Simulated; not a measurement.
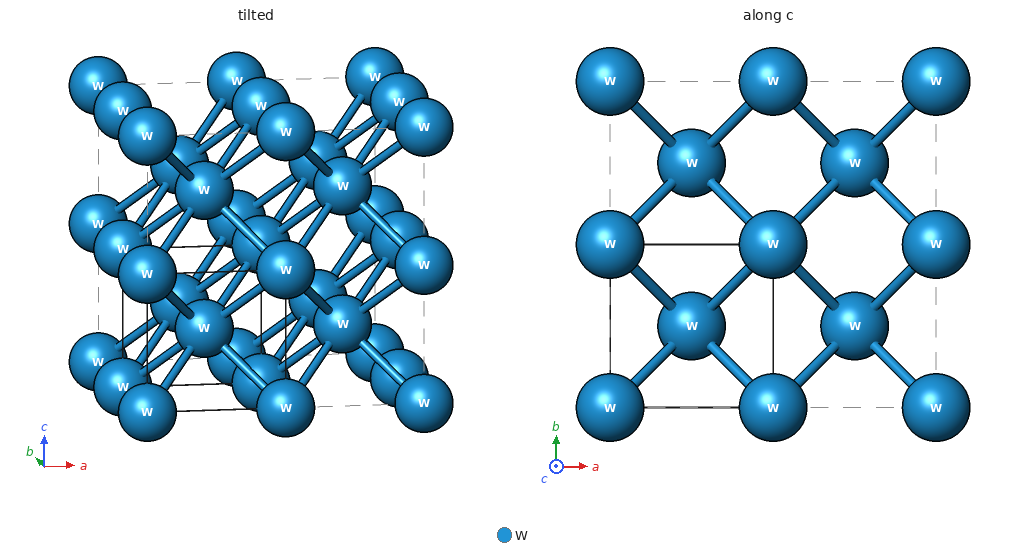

Ball-and-stick drawing of the structure, looking slightly off an axis and along the c axis. Shown are 2×2×2 repeats of the conventional unit cell, one of them outlined in solid lines. Cell: a = 3.035 Å, b = 3.035 Å, c = 3.035 Å, α = 90.00°, β = 90.00°, γ = 90.00°.

In words:

- The element is tungsten.
- The symmetry is that of Im-3m (No. 229), on a body-centred cubic lattice.
- The arrangement is known as body-centred cubic (W type).
- The cell holds two atoms.
- The neighbours of W are eight W in a cubic arrangement at about 2.6 Å. Not all metal-metal contacts are counted.
- The bonds build a three-dimensional framework.

Starting structure: a measured structure from the Crystallography Open Database. The cell was then strained or its atoms displaced on purpose. It went into a calculation with the program.

At this level of theory the cell isn't at rest (compressed, at 47 GPa), so its distances can differ from those at equilibrium, the more so the softer the solid.

Time and hardware: the PBEsol single point behind this took 3 s of wall time on one thread of Intel Xeon at 2.7 GHz, with a peak memory of 0.33 GiB. The host was shared, so the time is rough. The program was a development build.
